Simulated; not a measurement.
## LiF (Fm-3m):Ag_Li, thermodynamic levels from a 54-atom cell

Charge states of Ag_Li in LiF (Fm-3m), set against the band edges. Model: a cell of 54 host atoms with 1 Li taken out and 1 Ag put in.

Main program and level: unnamed code; place-levels on PBEsol runs: charge-transition levels and formation energies with image-charge correction and potential alignment at the atomic sites; PAW set soft_1.

### 1. Set-up

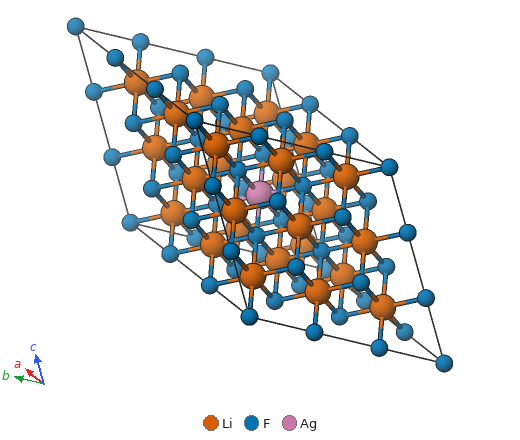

The starting structure, seen from a free direction (lithium orange, fluorine blue, silver pink). Bonds to atoms that aren't drawn are left out. Some periodic images of atoms are drawn too.

The cell holds 54 atoms: 26 Li, 27 F and 1 Ag. Cell: a = 8.499 Å, b = 8.499 Å, c = 8.499 Å, α = 60.0°, β = 60.0°, γ = 60.0°. It derives from LiF (space group Fm-3m). Nearest the centre at fractional (0.667, 0.667, 0.333): Ag51 at 0.00 Å, F28 at 2.00 Å, F34 at 2.00 Å, F32 at 2.00 Å, F44 at 2.00 Å, F46 at 2.00 Å, F50 at 2.00 Å, Li13 at 2.83 Å.

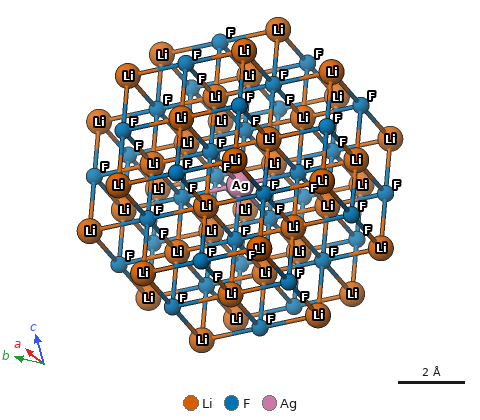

The atoms within 5 Å of the centre.

Screening for the image-charge correction: ε∞ = 2.09, ε0 = 9.46, from a response run on this crystal (DFPT, PBEsol) at that run's own cell.

The cell's shortest repeat is 8.5 Å.

### 2. What was run first

Levels follow from differences of total energies between charge states, each relaxed by itself.

Each atom starts 0.05 Å or so off its site in a random direction: a symmetric start keeps its symmetry, and would miss off-centre moves and Jahn–Teller distortions. Forces are taken at one point at (¼, ¼, ¼). The cell holds 1 electron more than the neutral one, with a uniform background that keeps it neutral on the whole. The electron count is odd, so at least one spin is unpaired; this run locks the moment at 1 μB.

The sampling was tested on the host first: at the k-points planned (1x1x1 shifted 0.25 0.25 0.25) its energy lies 0.006 eV an atom from the dense-mesh value, under the bound of 0.02 eV set for this test; that bounds the host's error, not the defect's.

One of the inputs; charge, spin and start change from state to state.

The input, qm1_M1.relax/input.yaml:

```yaml
crystal:
  lattice:
    - [0.0, 6.00988155, 6.00988155]
    - [6.00988155, 0.0, 6.00988155]
    - [6.00988155, 6.00988155, 0.0]
  atoms:
    - { symbol: Li, position: [0.0, 0.0, 0.0] }
    - { symbol: F, position: [0.16666667, 0.16666667, 0.16666667] }
[... 6 atom lines left out ...]
    - { symbol: Li, position: [0.0, 0.33333333, 0.33333333] }
[... 3 atom lines left out ...]
    - { symbol: Li, position: [0.0, 0.66666667, 0.0] }
[... 1 atom line left out ...]
    - { symbol: Li, position: [0.0, 0.66666667, 0.33333333] }
[... 5 atom lines left out ...]
    - { symbol: Li, position: [0.33333333, 0.0, 0.33333333] }
[... 6 atom lines left out ...]
    - { symbol: F, position: [0.5, 0.5, 0.5] }
[... 3 atom lines left out ...]
    - { symbol: F, position: [0.5, 0.83333333, 0.16666667] }
    - { symbol: Li, position: [0.33333333, 0.66666667, 0.33333333] }
    - { symbol: F, position: [0.5, 0.83333333, 0.5] }
    - { symbol: Li, position: [0.33333333, 0.66666667, 0.66666667] }
[... 1 atom line left out ...]
    - { symbol: Li, position: [0.66666667, 0.0, 0.0] }
[... 1 atom line left out ...]
    - { symbol: Li, position: [0.66666667, 0.0, 0.33333333] }
    - { symbol: F, position: [0.83333333, 0.16666667, 0.5] }
[... 3 atom lines left out ...]
    - { symbol: F, position: [0.83333333, 0.5, 0.16666667] }
    - { symbol: Li, position: [0.66666667, 0.33333333, 0.33333333] }
    - { symbol: F, position: [0.83333333, 0.5, 0.5] }
    - { symbol: Li, position: [0.66666667, 0.33333333, 0.66666667] }
[... 1 atom line left out ...]
    - { symbol: Li, position: [0.66666667, 0.66666667, 0.0] }
    - { symbol: F, position: [0.83333333, 0.83333333, 0.16666667] }
    - { symbol: Ag, position: [0.66666667, 0.66666667, 0.33333333] }
[... 1 atom line left out ...]
    - { symbol: Li, position: [0.66666667, 0.66666667, 0.66666667] }
    - { symbol: F, position: [0.83333333, 0.83333333, 0.83333333] }
  host:
    repeats: [3, 3, 3]
    atoms:
      - { symbol: Li, position: [0.0, 0.0, 0.0] }
      - { symbol: F, position: [0.5, 0.5, 0.5] }
total_charge: -1
basis:
  ecutwfc: 420
  xc_grid: 2
hamiltonian:
  xc: pbesol
  pseudopotentials: { kind: paw, paw: { folder: soft_1 }, xc_functional: pbe }
kpoints:
  mp_grid: { grid: [1, 1, 1], shift: [0.25, 0.25, 0.25] }
magnetization:
  spin_polarized: true
  initial_magnetization: 1
  spin_locking: { lock_magnetization: hard }
scf:
  occupations: { method: fixed }
  max_iter: 100
output:
  forces: true
  charged_corrections:
    epsilon: 2.09
    static_epsilon: 9.46
    defect_position: [0.666667, 0.666667, 0.333333]
relax:
  f_tol: 0.02
  max_steps: 80
  random_displacement: { amplitude: 0.05, seed: 1377 }
checkpoint:
  write: "../qm1_M1.relax.run"
  compress: false
  write_wavefunctions: true
  write_every: 100000
```

Started as:

```console
$ dft run input.yaml --threads 4 --pin off --max-ram 7536MiB --backend cpu --events-out ev --progress --plain --runs-dir out
```

The relaxed structure is kept and the sampling changed to a 2×2×2 shifted mesh.

The run of this state that the levels use, under PBEsol:

The input, qm1_M1.point/input.yaml:

```yaml
crystal:
  checkpoint: "../qm1_M1.relax.run"
  host: checkpoint
total_charge: -1
basis:
  ecutwfc: 420
  xc_grid: 2
hamiltonian:
  xc: pbesol
  pseudopotentials: { kind: paw, paw: { folder: soft_1 }, xc_functional: pbe }
kpoints:
  mp_grid: { grid: [2, 2, 2], shift: [0.5, 0.5, 0.5] }
magnetization:
  spin_polarized: true
  initial_magnetization: 1
  spin_locking: { lock_magnetization: hard }
scf:
  occupations: { method: fermi_dirac, width: 0.01 }
  max_iter: 100
output:
  forces: true
  eigenvalues: true
  charged_corrections:
    epsilon: 2.09
    static_epsilon: 9.46
    defect_position: [0.666667, 0.666667, 0.333333]
  eigenstates: { localisation: true }
  populations: true
  efg: {}
  band_densities: [{ bands: [v1, v1] }, { bands: [c1, c1] }]
  write_density: true
  write_potential: true
  volumetric_format: npy
checkpoint:
  read: "../qm1_M1.relax.run"
  write: "../qm1_M1.point.run"
  compress: false
  write_wavefunctions: false
  write_every: 100000
```

Relaxations under PBEsol at one point at (¼, ¼, ¼); times on 4 threads of Arm Neoverse V1, shared host:

```
charge  moment (μB)  occupations    outcome  steps  largest displacement against the far atoms (Å)  time
    −1            1        fixed  converged      5                                            0.35  39 s
     0            0        fixed  converged      7                                            0.24  28 s
    +1            1        fixed  converged      9                                            0.26  89 s
```

Single points under PBEsol at a 2×2×2 shifted mesh; times on 4 threads of Arm Neoverse V1, shared host:

```
charge  moment (μB)  occupations    outcome  time
    −1            1  fermi-dirac  converged  76 s
     0            0  fermi-dirac  converged  29 s
    +1            1  fermi-dirac  converged  64 s
```

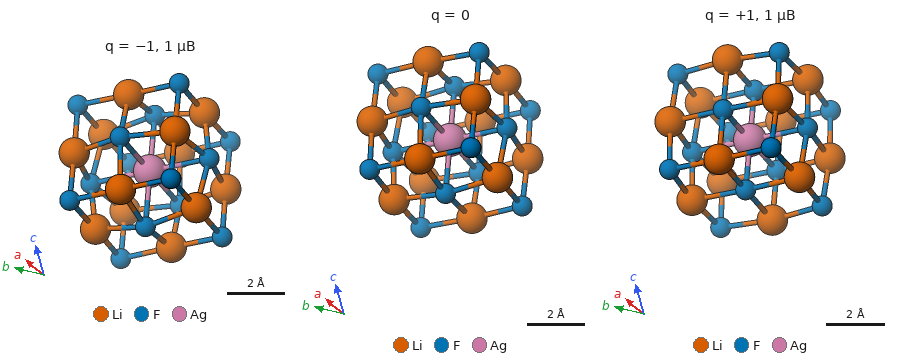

The structures near the centre after relaxation with PBEsol, by charge.

Distances (Å) from Ag51 to the nearest atoms after relaxation with PBEsol:

```
charge  moment (μB)      1.      2.      3.      4.      5.      6.
    −1            1  F 2.35  F 2.35  F 2.35  F 2.35  F 2.35  F 2.35
     0            0  F 2.24  F 2.24  F 2.24  F 2.25  F 2.25  F 2.25
    +1            1  F 2.08  F 2.08  F 2.09  F 2.09  F 2.26  F 2.26
```

### 3. Levels against the band edges, PBEsol

A charged cell interacts with its images and the background, and its potential has another zero than the host's. place-levels removes the first by a point-charge model, screened by the static dielectric constant since the ions have relaxed around the charge, and the second by comparing potentials at atoms far from the defect.

The host is a run of the defect-free crystal in the same cutoffs, grids and k-points, so that basis and sampling errors cancel in part in the differences. The host is run in a cell of 2 atoms on a matching mesh. Its band edges are searched through the zone by a band path, so the gap is smaller than, or equal to, that on the mesh. Chemical potentials are energies per atom of Li (bcc) and Ag (fcc), run with the same functional and cutoff.

The input, levels.point.yaml:

```yaml
host:
  run: host.point.run
states: [qm1_M1.point.run, q0.point.run, qp1_M1.point.run]
geometry_from:
  qm1_M1.point.run: qm1_M1.relax.run
  q0.point.run: q0.relax.run
  qp1_M1.point.run: qp1_M1.relax.run
chemical_potentials:
  Li:
    energy: -202.997011
    dataset: <sha256 of the dataset>
  Ag:
    energy: -7522.305507
    dataset: "<sha256 of the dataset>"
epsilon: 2.09
static_epsilon: 9.46
vertical:
  - { from: qm1_M1.point.run, to: qm1_M1.point_neutral.run }
  - { from: qp1_M1.point.run, to: qp1_M1.point_neutral.run }
```

Started as:

```console
$ dft place-levels levels.point.yaml -- --threads 4 --pin off --max-ram 7536MiB
```

Numbers of over 12 decimals in the logs are rounded to 6 here.

What it wrote:

```text
[... repeated set-up lines and file paths are left out, and long positions are rounded to six places ...]
(+1/0) 2.130 eV above the valence edge, 6.928 eV under the conduction edge
(0/-1) 7.515 eV above the valence edge, 1.542 eV under the conduction edge
formation energy of charge +1: +3.759 eV with the Fermi level at the valence edge
formation energy of charge 0: +5.889 eV with the Fermi level at the valence edge
formation energy of charge -1: +13.404 eV with the Fermi level at the valence edge
vertical -1 to 0: no energy, since no alignment is typed
  the change from vertical[0].from (qm1_M1.point.run) to vertical[0].to (qm1_M1.point_neutral.run): by its potential at epsilon 2.09 it stands at 0.667 0.668 0.333, with an rms radius of about 1.9 Å (1.1 1.1 1.1 Å across the planes of the cell's vectors); [...]
vertical +1 to 0: no energy, since no alignment is typed
  the change from vertical[1].from (qp1_M1.point.run) to vertical[1].to (qp1_M1.point_neutral.run): by its potential at epsilon 2.09 it stands at 0.667 0.667 0.333, with an rms radius of about 1.7 Å (1.0 1.0 1.0 Å across the planes of the cell's vectors); [...]
  edges by pbesol, gap 9.057 eV; the host is sampled to repeats of 17.00 Å
  the defect's cells are sampled to repeats of 17.00 Å, like sampling
  charge +1: -34493.7000 eV with its correction of +0.968 eV, at epsilon 9.46, aligned at sites: +0.6780 eV, mean over 21 atomic sites at or beyond 4.25 Å from the defect at [0.6667, 0.6667, 0.3333], with -0.000000 for the charge's moments and without [...]
  charge 0: +0.000 eV for its dipole among its images, +0.000 omitted
  charge -1: -34482.0621 eV with its correction of -0.343 eV, at epsilon 9.46, aligned at sites: +0.6337 eV, mean over 21 atomic sites at or beyond 4.25 Å from the defect at [0.6667, 0.6667, 0.3333], with +0.000000 for the charge's moments and without [...]
  of states[2] (qp1_M1.point.run): its alignment with the host at atomic sites is doubtful: the cell is too small to show whether the defect's potential has decayed: take a larger one
  of states[1] (q0.point.run): its alignment with the host at atomic sites is doubtful: the cell is too small to show whether the defect's potential has decayed: take a larger one
  of states[0] (qm1_M1.point.run): its alignment with the host at atomic sites is doubtful: the cell is too small to show whether the defect's potential has decayed: take a larger one
```

Run time: 0.36 s. Hardware: 4 threads of Arm Neoverse V1, shared host.

Levels between the charges placed, in eV above the valence top:

```
        gap (eV)  (+1/0)  (0/−1)
PBEsol      9.06    2.13    7.52
```

Corrections by state:

```
charge  moment (μB)  image terms and alignment (eV)  band filling (eV)  ε used  over the lowest of its charge, as the program ranks them, band filling apart (eV)
    +1          1.0                           0.968                  -    9.46                                                                              0.000
     0          0.0                           0.000                  -       -                                                                              0.000
    −1          1.0                          -0.343                  -    9.46                                                                              0.000
```

The charged structures listed were also run neutral, and place-levels reads from each pair, by the potential or the spins, how wide the charge is by which they differ; that can be the carrier of either run.

```
charge  rms radius (Å)  spread where it is widest against the cell (Å)  wide from (Å)  reading
    +1             1.7                                            0.96           1.20   narrow
    −1             1.9                                            1.10           1.20   narrow
```

The neutral runs of these pairs need not share the spin of the lowest neutral state, and very wide values only mean spread over the cell.

From the program's caveats on the states, each cut to its opening words:

- charge +1 (1 μB), 0, −1 (1 μB): its alignment with the host at atomic sites is doubtful: the cell is too small to show whether the defect's potential has decayed: take a larger one

The host's formation energy from the elements is -2.957 eV per atom; it sets how far the chemical potentials can move.

Limit set by the element alone; other compounds of these elements are not counted. Chemical potentials from the elements' reference states: F 0.00 eV, Li -5.91 eV, Ag 0.00 eV. Formation energies (F-rich), with the Fermi level at the valence top and at the conduction bottom (gap 9.06 eV):

```
charge  at valence top (eV)  at conduction bottom (eV)  correction included (eV)
    +1                -2.15                       6.90                      0.97
     0                -0.02                      -0.02                      0.00
    −1                 7.49                      -1.57                     -0.34
```

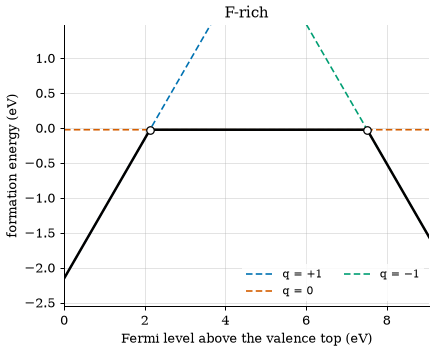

Formation energy against Fermi level; the thick line follows the lowest charge state and circles mark the transition levels.

Limit set by the element alone; other compounds of these elements are not counted. Chemical potentials from the elements' reference states: Li 0.00 eV, F -5.91 eV, Ag 0.00 eV. Formation energy by charge state (Li-rich; gap 9.06 eV):

```
charge  at valence top (eV)  at conduction bottom (eV)  correction included (eV)
    +1                 3.76                      12.82                      0.97
     0                 5.89                       5.89                      0.00
    −1                13.40                       4.35                     -0.34
```

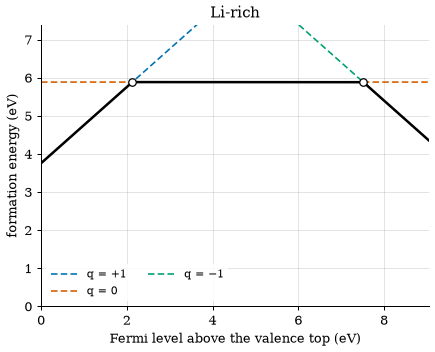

Formation energy against Fermi level; the thick line follows the lowest charge state and circles mark the transition levels.

### 4. Effect of the sampling

The relaxations' own energies give the levels at their sampling, for comparison.

The input, levels.relax_mesh.yaml:

```yaml
host:
  run: host.relax.run
states: [qm1_M1.relax.run, q0.relax.run, qp1_M1.relax.run]
chemical_potentials:
  Li:
    energy: -202.997011
    dataset: <sha256 of the dataset>
  Ag:
    energy: -7522.305507
    dataset: "<sha256 of the dataset>"
```

Started as:

```console
$ dft place-levels levels.relax_mesh.yaml -- --threads 4 --pin off --max-ram 7536MiB
```

What it wrote:

```text
(+1/0) 2.135 eV above the valence edge, 6.914 eV under the conduction edge
(0/-1) 7.417 eV above the valence edge, 1.632 eV under the conduction edge
formation energy of charge +1: +3.756 eV with the Fermi level at the valence edge
formation energy of charge 0: +5.891 eV with the Fermi level at the valence edge
formation energy of charge -1: +13.308 eV with the Fermi level at the valence edge
  edges by pbesol, gap 9.049 eV; the host is sampled to repeats of 8.50 Å
[... the lines on each state left out ...]
```

Run time: 0.12 s. Hardware: 4 threads.

Levels between neighbouring charges, in eV above the valence top:

```
                        gap (eV)  (+1/0)  (0/−1)
one point at (¼, ¼, ¼)      9.05    2.13    7.42
  a 2×2×2 shifted mesh      9.06    2.13    7.52
```

Going from one point at (¼, ¼, ¼) to a 2×2×2 shifted mesh moves the levels that carry no band-filling term by up to 0.10 eV and formation energies against the elements by up to 0.10 eV.

### 5. What came out

- gap of the host: 9.06 eV (PBEsol)
- level (plus 1/0): 2.13 eV above the valence top
- level (0/minus 1): 7.52 eV above the valence top
- lowest of the charges placed, just above the valence top (0.02 eV): +1
- lowest of the charges placed, just below the conduction bottom (0.02 eV): −1
- lowest formation energy at mid-gap of the charges run, F-rich: -0.02 eV
- lowest formation energy at mid-gap of the charges run, Li-rich: 5.89 eV

What this shows: Of the charges placed (−1, 0 and +1), the lowest changes at 2.13 eV (+1/0) and 7.52 eV (0/−1) above the valence top, in a gap of 9.06 eV. Charges above +1 and below −1 were not placed, so these runs say nothing of levels that involve them. States placed: +1 at 1 μB; 0 at 0 μB; −1 at 1 μB. Other spin states or structures, where not listed, weren't placed. Ag is taken at its element; compounds, which aren't counted here, bound the chemical potentials and would shift these formation energies. The lowest formation energy (F-rich) is negative across the gap, so the defect would form by itself: these chemical potentials lie beyond what competing compounds allow, or the host is unstable against it. Going from one point at (¼, ¼, ¼) to a 2×2×2 shifted mesh moves the levels that carry no band-filling term by up to 0.10 eV and formation energies against the elements by up to 0.10 eV. The program doubts the alignment of potentials for at least one state, a sign that the cell is small. Keep in mind: the images are only 8.5 Å apart; PBEsol makes the gap too small and tends to spread out bound carriers; where a gas molecule sets a chemical potential or the host's formation energy, its binding is uncorrected; spin–orbit coupling, which can matter with heavy atoms, is left out.

[Logs are printed without paths, hosts, clocks, repeated set-up lines and the standing remarks that a program may print on its own settings, such as how far it seeks lower states.]

[Hosts, paths, dates, database ids (printed as entryN), source tags and the programs' standing remarks are cut or masked in the printed files.]

[Where a table of states has a column of steps, it counts the stored structures, which are thinned; the runs took as many ionic steps or more.]

[A defect's name tells the site on which it was built; relaxed atoms can leave that site.]

[For some hosts the program warned that the k-mesh of the response run may be too coarse for force constants and the static dielectric constant; such warnings are not shown here.]
